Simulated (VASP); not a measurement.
# The band structure of FeSi by spin

FeSi in the cubic space group P2₁3; a = 4.525 Å. Calculated in VASP with the PBEsol+U functional (5 × 5 × 5 k-points). The cell of 8 atoms carries a moment of 7.88 μB. Zero is the Fermi level, the same for both spins.

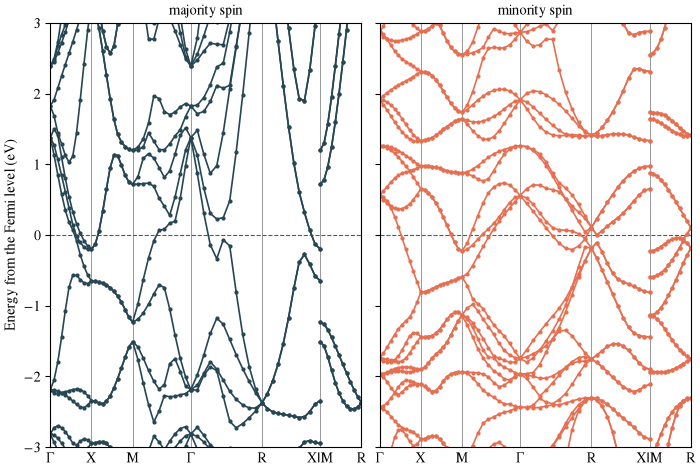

Three majority bands cross the Fermi level. Three minority bands cross the Fermi level. The bands are those of this one magnetic state; whether another order of the moments lies lower isn't tested here.

Measured cost: 51 s on 4 MPI ranks of Intel Xeon 6975P-C (Granite Rapids), shared host (VASP, SCF and bands, PBEsol+U, spin-polarised, FeSi, 8 atoms, k-mesh 5×5×5, cutoff 400 eV).
